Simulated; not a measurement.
# CsCaF3 (Pm-3m):Cs_Ca, thermodynamic levels from a 60-atom cell

Aim: at which Fermi levels does Cs_Ca in CsCaF3 (Pm-3m) change its charge? The model is a cell of 60 host atoms with 1 Ca taken out and 1 Cs put in.

Main program and level: unnamed code; place-levels on PBEsol runs: charge-transition levels and formation energies with image-charge correction and potential alignment at the atomic sites.

### Step 1. Starting point

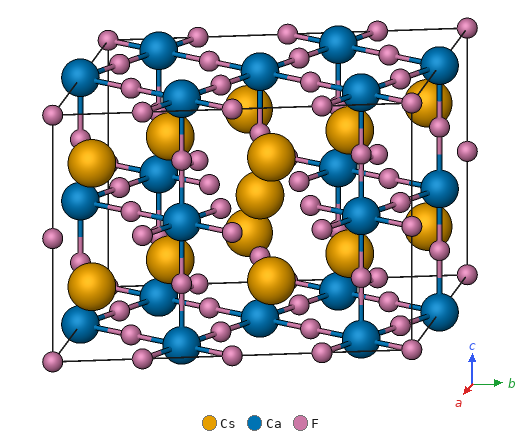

Start, viewed slightly off an axis; caesium orange, calcium blue, fluorine pink. Some periodic images of atoms are drawn too.

The cell holds 60 atoms: 13 Cs, 11 Ca and 36 F. Cell: a = 10.048 Å, b = 12.710 Å, c = 8.987 Å, α = 90.0°, β = 90.0°, γ = 108.4°. It derives from CsCaF3 (space group Pm-3m). Nearest the centre at fractional (0.667, 0.417, 0.250): Cs6 at 0.00 Å, F9 at 2.25 Å, F15 at 2.25 Å, F30 at 2.25 Å, F42 at 2.25 Å, F11 at 2.25 Å, F38 at 2.25 Å, Cs31 at 3.89 Å.

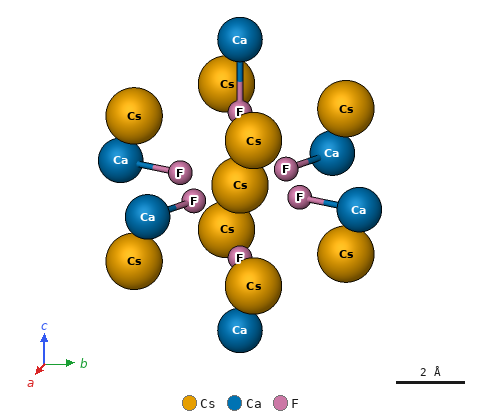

The atoms within 5 Å of the centre.

Screening for the image-charge correction: ε∞ = 2.41, ε0 = 9.75, from a response run on this crystal (DFPT, PBEsol) at that run's own cell.

The cell's shortest repeat is 9.0 Å.

### Step 2. Charge states

A transition level is the Fermi level at which two charge states cost the same, so each charge needs its own total energy, at its own relaxed structure.

Each atom starts 0.05 Å or so off its site in a random direction: a symmetric start keeps its symmetry, and would miss off-centre moves and Jahn–Teller distortions. Forces are taken at one point at (¼, ¼, ¼). The cell holds 1 electron more than the neutral one, with a uniform background that keeps it neutral on the whole.

The sampling was tested on the host first: at the k-points planned (1x1x1 shifted 0.25 0.25 0.25) its energy lies 0.000 eV an atom from the dense-mesh value, under the bound of 0.02 eV set for this test; that bounds the host's error, not the defect's.

One state's input; the others differ in charge, spin, start and seed, and in occupations where the table says so.

Input file qm1.relax/input.yaml:

```yaml
crystal:
  lattice:
    - [8.98746522, 4.49373261, 0.0]
    - [-8.98746522, 8.98746522, 0.0]
    - [0.0, 0.0, 8.98746522]
  atoms:
    - { symbol: Cs, position: [0.0, 0.0, 0.0] }
    - { symbol: Cs, position: [0.33333333, 0.33333333, 0.0] }
    - { symbol: Cs, position: [0.66666667, 0.16666667, 0.0] }
    - { symbol: Ca, position: [0.0, 0.25, 0.25] }
    - { symbol: Ca, position: [0.33333333, 0.08333333, 0.25] }
    - { symbol: Cs, position: [0.66666667, 0.41666667, 0.25] }
[... 2 atom lines left out ...]
    - { symbol: F, position: [0.83333333, 0.33333333, 0.25] }
[... 1 atom line left out ...]
    - { symbol: F, position: [0.5, 0.25, 0.25] }
[... 3 atom lines left out ...]
    - { symbol: F, position: [0.66666667, 0.41666667, 0.0] }
[... 1 atom line left out ...]
    - { symbol: Cs, position: [0.33333333, 0.33333333, 0.5] }
    - { symbol: Cs, position: [0.66666667, 0.16666667, 0.5] }
[... 2 atom lines left out ...]
    - { symbol: Ca, position: [0.66666667, 0.41666667, 0.75] }
[... 8 atom lines left out ...]
    - { symbol: F, position: [0.66666667, 0.41666667, 0.5] }
    - { symbol: Cs, position: [0.0, 0.5, 0.0] }
[... 1 atom line left out ...]
    - { symbol: Cs, position: [0.66666667, 0.66666667, 0.0] }
    - { symbol: Ca, position: [0.0, 0.75, 0.25] }
    - { symbol: Ca, position: [0.33333333, 0.58333333, 0.25] }
[... 2 atom lines left out ...]
    - { symbol: F, position: [0.5, 0.5, 0.25] }
[... 3 atom lines left out ...]
    - { symbol: F, position: [0.83333333, 0.58333333, 0.25] }
[... 3 atom lines left out ...]
    - { symbol: Cs, position: [0.0, 0.5, 0.5] }
[... 1 atom line left out ...]
    - { symbol: Cs, position: [0.66666667, 0.66666667, 0.5] }
[... 11 atom lines left out ...]
    - { symbol: F, position: [0.66666667, 0.91666667, 0.5] }
  host:
    repeats: [1, 2, 2]
    atoms:
      - { symbol: Cs, position: [0.0, 0.0, 0.0] }
      - { symbol: Cs, position: [0.33333333, 0.66666667, 0.0] }
      # ... 13 more atoms of the perfect host
total_charge: -1
basis:
  ecutwfc: 420
  xc_grid: 2
hamiltonian:
  xc: pbesol
kpoints:
  mp_grid: { grid: [1, 1, 1], shift: [0.25, 0.25, 0.25] }
scf:
  occupations: { method: fixed }
  max_iter: 60
output:
  forces: true
  charged_corrections:
    epsilon: 2.41
    static_epsilon: 9.75
    defect_position: [0.666667, 0.416667, 0.25]
relax:
  f_tol: 0.02
  max_steps: 80
  random_displacement: { amplitude: 0.05, seed: 3870 }
checkpoint:
  write: "../qm1.relax.run"
  compress: false
  write_wavefunctions: true
  write_every: 100000
```

Launch:

```sh
> dft run input.yaml --threads 4 --pin off --max-ram 7536MiB --backend cpu --events-out ev --progress --plain --runs-dir out
```

Defect states can disperse in a cell of this size, so the energy is taken again at a 2×2×2 shifted mesh, on the relaxed structure.

The run of this state that the levels use, under PBEsol:

Input file qm1.point/input.yaml:

```yaml
crystal:
  checkpoint: "../qm1.relax.run"
  host: checkpoint
total_charge: -1
basis:
  ecutwfc: 420
  xc_grid: 2
hamiltonian:
  xc: pbesol
kpoints:
  mp_grid: { grid: [2, 2, 2], shift: [0.5, 0.5, 0.5] }
scf:
  occupations: { method: fermi_dirac, width: 0.01 }
  max_iter: 60
output:
  forces: true
  eigenvalues: true
  charged_corrections:
    epsilon: 2.41
    static_epsilon: 9.75
    defect_position: [0.666667, 0.416667, 0.25]
  eigenstates: { localisation: true }
  populations: true
  band_densities: [{ bands: [v1, v1] }, { bands: [c1, c1] }]
  write_density: true
  write_potential: true
  volumetric_format: npy
checkpoint:
  read: "../qm1.relax.run"
  write: "../qm1.point.run"
  compress: false
  write_wavefunctions: false
  write_every: 100000
```

Relaxations under PBEsol at one point at (¼, ¼, ¼); times on 4 threads of Arm Neoverse V1, shared host:

| charge | moment (μB) | occupations | outcome | steps | largest displacement against the far atoms (Å) | time |
| --- | --- | --- | --- | --- | --- | --- |
| −1 | 0 | fixed | converged | 11 | 1.18 | 2.7 min |
| 0 | 1 | fixed | converged | 13 | 0.78 | 11 min |

Single points under PBEsol at a 2×2×2 shifted mesh; times on 4 threads of Arm Neoverse V1, shared host:

| charge | moment (μB) | occupations | outcome | time |
| --- | --- | --- | --- | --- |
| −1 | 0 | fermi-dirac | converged | 1.8 min |
| 0 | 1 | fermi-dirac | converged | 5.7 min |

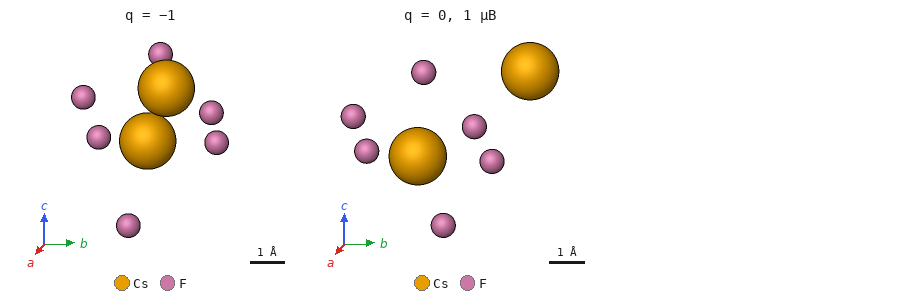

The structures near the centre after relaxation with PBEsol, by charge.

Distances (Å) from Cs6 to the nearest atoms after relaxation with PBEsol:

| charge | moment (μB) | 1. | 2. | 3. | 4. | 5. | 6. |
| --- | --- | --- | --- | --- | --- | --- | --- |
| −1 | 0 | F 2.59 | F 2.60 | F 2.60 | F 2.65 | F 2.68 | F 2.71 |
| 0 | 1 | F 2.41 | F 2.46 | F 2.49 | F 2.57 | F 2.58 | F 2.60 |

### Step 3. Placing the levels, PBEsol

A charged cell interacts with its images and the background, and its potential has another zero than the host's. place-levels removes the first by a point-charge model, screened by the static dielectric constant since the ions have relaxed around the charge, and the second by comparing potentials at atoms far from the defect.

The host is a run of the defect-free crystal in the same cutoffs, grids and k-points, so that basis and sampling errors cancel in part in the differences. Its band edges come from a run of the primitive cell that searches the zone for them. The host is run in a cell of 15 atoms on a matching mesh. Chemical potentials are energies per atom of Ca (fcc) and Cs (bcc), run with the same functional and cutoff.

Input file levels.point.yaml:

```yaml
host:
  run: host.point.run
  levels_from: { run: edges.point.run }
states: [qm1.point.run, q0_M1.point.run]
geometry_from:
  qm1.point.run: qm1.relax.run
  q0_M1.point.run: q0_M1.relax.run
chemical_potentials:
  Ca:
    energy: -1793.730512
    dataset: <sha256 of the dataset>
  Cs:
    energy: -5585.796162
    dataset: <sha256 of the dataset>
epsilon: 2.41
static_epsilon: 9.75
vertical:
  - { from: qm1.point.run, to: qm1.point_neutral.run }
```

Launch:

```sh
> dft place-levels levels.point.yaml -- --threads 4 --pin off --max-ram 7536MiB
```

Numbers of over 12 decimals in the logs are rounded to 6 here.

What it wrote:

```text
[... repeated set-up lines and file paths are left out, and long positions are rounded to six places ...]
(0/-1) 1.083 eV above the valence edge, 6.013 eV under the conduction edge
formation energy of charge 0: +8.159 eV with the Fermi level at the valence edge
formation energy of charge -1: +9.242 eV with the Fermi level at the valence edge
vertical -1 to 0: no energy, since no alignment is typed
  the change from vertical[0].from (qm1.point.run) to vertical[0].to (qm1.point_neutral.run): by its potential at epsilon 2.41 it stands at 0.678 0.395 0.271, with an rms radius of about 3.4 Å (2.0 2.1 1.9 Å across the planes of the cell's vectors); [...]
  edges by pbesol of host.levels_from (edges.point.run), its mesh sampled to repeats of 26.96 Å (the valence edge +0.030 eV and the conduction edge -0.477 eV from those of the host's own run), gap 7.096 eV; the host is sampled to repeats of 26.96 Å
  the defect's cells are sampled to repeats of 26.96 Å, like sampling
  charge 0: +0.000 eV for its dipole among its images, +0.000 omitted
  charge -1: -121258.6477 eV with its correction of +0.040 eV, at epsilon 9.75, aligned at sites: +0.1593 eV, mean over 45 atomic sites at or beyond 4.49 Å from the defect at [0.6667, 0.4167, 0.2500], with +0.000000 for the charge's moments and without [...]
  of states[1] (q0_M1.point.run): its alignment with the host at atomic sites is doubtful: the mean over the far sites moves by +0.1042 eV from their farther parts to their nearer, more than 0.05 eV. [...]
  of states[0] (qm1.point.run): it parts from the run at its places by a charge that spreads by about 1.9 Å along one vector (1.6 Å or more is wide), by its potential at epsilon 2.41, taken for that of held ions (one typed too small widens it), where the cell [...]
  of vertical[0].from (qm1.point.run): it parts from the run at its places by a charge that spreads by about 1.9 Å along one vector (1.6 Å or more is wide), by its potential at epsilon 2.41, taken for that of held ions (one typed too small widens it), where [...]
  vertical[0].to (qm1.point_neutral.run): levels filled in part (TS 0.006 eV): its energy is of no whole electron's
```

Elapsed: 0.23 s, on 4 threads of Arm Neoverse V1, shared host.

Levels between the charges placed, in eV above the valence top:

|  | gap (eV) | (0/−1) |
| --- | --- | --- |
| PBEsol | 7.10 | 1.08 |

Corrections by state:

| charge | moment (μB) | image terms and alignment (eV) | band filling (eV) | ε used | over the lowest of its charge, as the program ranks them, band filling apart (eV) |
| --- | --- | --- | --- | --- | --- |
| 0 | 1.0 | 0.000 | - | - | 0.000 |
| −1 | 0.0 | 0.040 | - | 9.75 | 0.000 |

The charged structures listed were also run neutral, and place-levels reads from each pair, by the potential or the spins, how wide the charge is by which they differ; that can be the carrier of either run.

| charge | rms radius (Å) | spread where it is widest against the cell (Å) | wide from (Å) | reading |
| --- | --- | --- | --- | --- |
| −1 | 3.4 | 1.86 | 1.56 | wide |

The neutral runs of these pairs need not share the spin of the lowest neutral state, and very wide values only mean spread over the cell.

From the program's caveats on the states, each cut to its opening words:

- charge 0 (1 μB): its alignment with the host at atomic sites is doubtful: the mean over the far sites moves by +0.1042 eV from their farther parts to their nearer, more than [...]
- charge −1: it parts from the run at its places by a charge that spreads by about 1.9 Å along one vector (1.6 Å or more is wide), by its potential at epsilon 2.41, taken [...]
- charge −1: its alignment with the host at atomic sites is doubtful: the mean over the far sites moves by +0.1661 eV from their farther parts to their nearer, more than [...]

Chemical potentials of the elements' reference phases, run alike. Formation energy by charge state (elemental references; gap 7.10 eV):

| charge | at valence top (eV) | at conduction bottom (eV) | correction included (eV) |
| --- | --- | --- | --- |
| 0 | 8.16 | 8.16 | 0.00 |
| −1 | 9.24 | 2.15 | 0.04 |

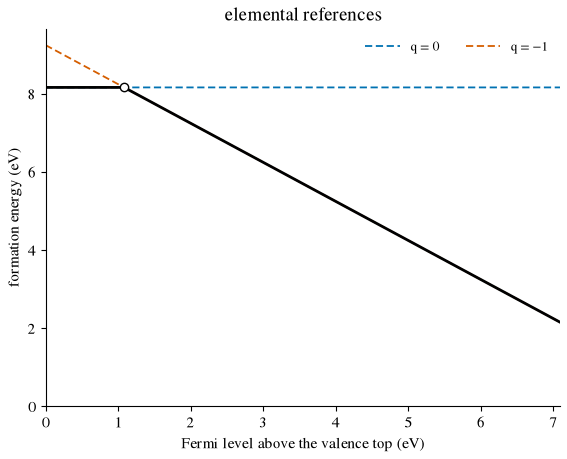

Formation energy against Fermi level; the thick line follows the lowest charge state and circles mark the transition levels.

### Step 4. Effect of the sampling

The relaxations' own energies give the levels at their sampling, for comparison.

Input file levels.relax_mesh.yaml:

```yaml
host:
  run: host.relax.run
  levels_from: { run: edges.relax.run }
states: [qm1.relax.run, q0_M1.relax.run]
chemical_potentials:
  Ca:
    energy: -1793.730512
    dataset: <sha256 of the dataset>
  Cs:
    energy: -5585.796162
    dataset: <sha256 of the dataset>
```

Launch:

```sh
> dft place-levels levels.relax_mesh.yaml -- --threads 4 --pin off --max-ram 7536MiB
```

What it wrote:

```text
(0/-1) 1.074 eV above the valence edge, 6.022 eV under the conduction edge
formation energy of charge 0: +8.170 eV with the Fermi level at the valence edge
formation energy of charge -1: +9.243 eV with the Fermi level at the valence edge
  edges by pbesol of host.levels_from (edges.relax.run), its mesh sampled to repeats of 26.96 Å (the valence edge +0.031 eV and the conduction edge -0.659 eV from those of the host's own run), gap 7.096 eV; the host is sampled to repeats of 13.48 Å
[... the lines on each state left out ...]
```

The job ended after 0.11 s (4 threads).

Levels between neighbouring charges, in eV above the valence top:

|  | gap (eV) | (0/−1) |
| --- | --- | --- |
| one point at (¼, ¼, ¼) | 7.10 | 1.07 |
| a 2×2×2 shifted mesh | 7.10 | 1.08 |

Going from one point at (¼, ¼, ¼) to a 2×2×2 shifted mesh moves the levels that carry no band-filling term by up to 0.01 eV and formation energies against the elements by up to 0.01 eV.

### Step 5. Outcome

* gap of the host: 7.10 eV (PBEsol)
* level (0/minus 1): 1.08 eV above the valence top
* lowest of the charges placed, just above the valence top (0.02 eV): 0
* lowest of the charges placed, just below the conduction bottom (0.02 eV): −1
* lowest formation energy at mid-gap of the charges run, elemental references: 5.69 eV

In words: Of the charges placed (−1 and 0), the lowest changes at 1.08 eV (0/−1) above the valence top, in a gap of 7.10 eV. Charges above 0 and below −1 were not placed, so these runs say nothing of levels that involve them. States placed: 0 at 1 μB; −1 at 0 μB. Other spin states or structures, where not listed, weren't placed. Going from one point at (¼, ¼, ¼) to a 2×2×2 shifted mesh moves the levels that carry no band-filling term by up to 0.01 eV and formation energies against the elements by up to 0.01 eV. The program doubts the alignment of potentials for at least one state, a sign that the cell is small. What this leaves open: the images are only 9.0 Å apart; PBEsol makes the gap too small and tends to spread out bound carriers; where a gas molecule sets a chemical potential or the host's formation energy, its binding is uncorrected; spin–orbit coupling, which can matter with heavy atoms, is left out.

[Logs are printed without paths, hosts, clocks, repeated set-up lines and the standing remarks that a program may print on its own settings, such as how far it seeks lower states.]

[Hosts, paths, dates, database ids (printed as entryN), source tags and the programs' standing remarks are cut or masked in the printed files.]

[Where a table of states has a column of steps, it counts the stored structures, which are thinned; the runs took as many ionic steps or more.]

[A defect's name tells the site on which it was built; relaxed atoms can leave that site.]

[For some hosts the program warned that the k-mesh of the response run may be too coarse for force constants and the static dielectric constant; such warnings are not shown here.]
